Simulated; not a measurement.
## Run report: AlCl₃, single-point calculation

The run: single-point calculation of AlCl₃. Method and program: RKS B2GP-PLYP/6-31G*.

Some settings of this run were made unusual or wrong on purpose. The geometry was changed on purpose from one at this level: B3LYP-D4/def2-TZVP.

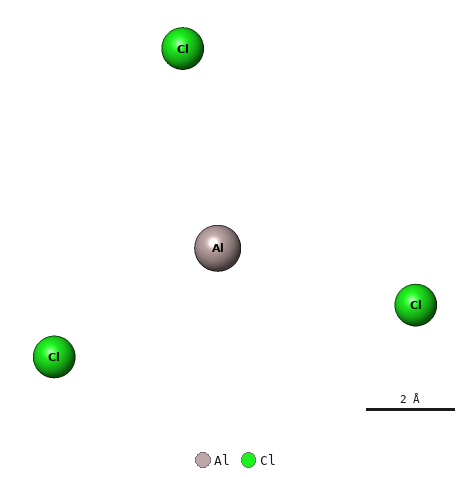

**Figure 1.** The input geometry (ball-and-stick view, seen on its broad side).

The input
```yaml
crystal:
  periodic: [false, false, false]
  atoms:
    - {symbol: Al, position_ang: [-0.186349, -0.049455, -0.061179]}
    - {symbol: Cl, position_ang: [-4.407214, -1.475246, 1.513756]}
    - {symbol: Cl, position_ang: [3.137640, 0.164396, 3.144187]}
    - {symbol: Cl, position_ang: [1.073912, 1.473803, -4.092690]}
basis:
  gaussian: {orbitals: "6-31G*", point_charges: [{charge: 2.00, position_ang: [3.956, -0.070, -0.187]}]}
hamiltonian: {xc: {name: B2GP-PLYP}}
scf: {lower_state_search: light}
```

Machine: 2 threads of Arm Neoverse V2, 23 GiB of memory available, shared host.

Launched with:
```bash
dft run in.yaml --threads 2 --pin off --events-out ev --progress --plain --max-ram 4352MiB
```

The program's output
```
Functional definition: B2GP-PLYP
  name "B2GP-PLYP"
  cite "Karton, Tarnopolsky, Lamère, Schatz & Martin, J. Phys. Chem. A 112, 12868 (2008) doi:10.1021/jp801805p"
  cite "Becke, Phys. Rev. A 38, 3098 (1988) doi:10.1103/PhysRevA.38.3098"
  cite "Lee, Yang & Parr, Phys. Rev. B 37, 785 (1988) doi:10.1103/PhysRevB.37.785"
  parameter a = 0.65
  parameter c = 0.36
  exchange = (1 - a)*b88_x + a*exact_x
  correlation = (1 - c)*lyp_c + c*(mp2_os + mp2_ss)
660 factors; integrals over basis functions are off by at most 5.1e-4 eV
mean field evaluation 1: about -44121.8536 eV, gradient 3.5e1 eV
mean field evaluation 2: about -44121.8596 eV, gradient 3.5e1 eV
mean field evaluation 4: about -44106.0566 eV, gradient 5.8e1 eV
mean field evaluation 8: about -44130.1307 eV, gradient 3.3e0 eV
mean field evaluation 16: about -44130.2398 eV, gradient 5.8e-2 eV
mean field evaluation 32: about -44130.2523 eV, gradient 2.3e-6 eV
mean field evaluation 64: about -44130.2472 eV, gradient 7.3e-2 eV
mean field evaluation 96: about -44130.2179 eV, gradient 1.8e0 eV
mean field evaluation 128: about -44067.2998 eV, gradient 5.8e1 eV
mean field -44130.25233607 eV, -1621.7568607911 hartree, gradient 2.4e-6 eV, S^2 0.000000; 6 other end points of the search recorded, 0 dependent functions left out; unrestricted orbitals would lower it
20 core orbitals not correlated: weight in the atoms' cores, before any rotation towards them, 1.000 or more for the frozen orbitals, at most 0.000 for the correlated occupied ones
reference -44130.25250608 eV, -1621.7568670391 hartree; 12, 12 occupied and 44, 44 virtual orbitals, 660 factors
second order -27.89605864 eV of doubles, -0.00000000 eV of singles
Total energy: -44140.29508719 eV, -1622.1259250878 hartree
```

Outcome

- outcome: converged
- total energy: −44140.2951 eV
- mean-field energy: −44130.2525 eV
- SCF solution under orbital rotations: stable within restricted orbitals
- wall time: 9 s (CPU time 17 s)
- peak memory: 0.17 GiB

Diagnosis

The input was spoiled on purpose: apart. The run converged all the same; its numbers are those of the faulty input and shouldn't be used.
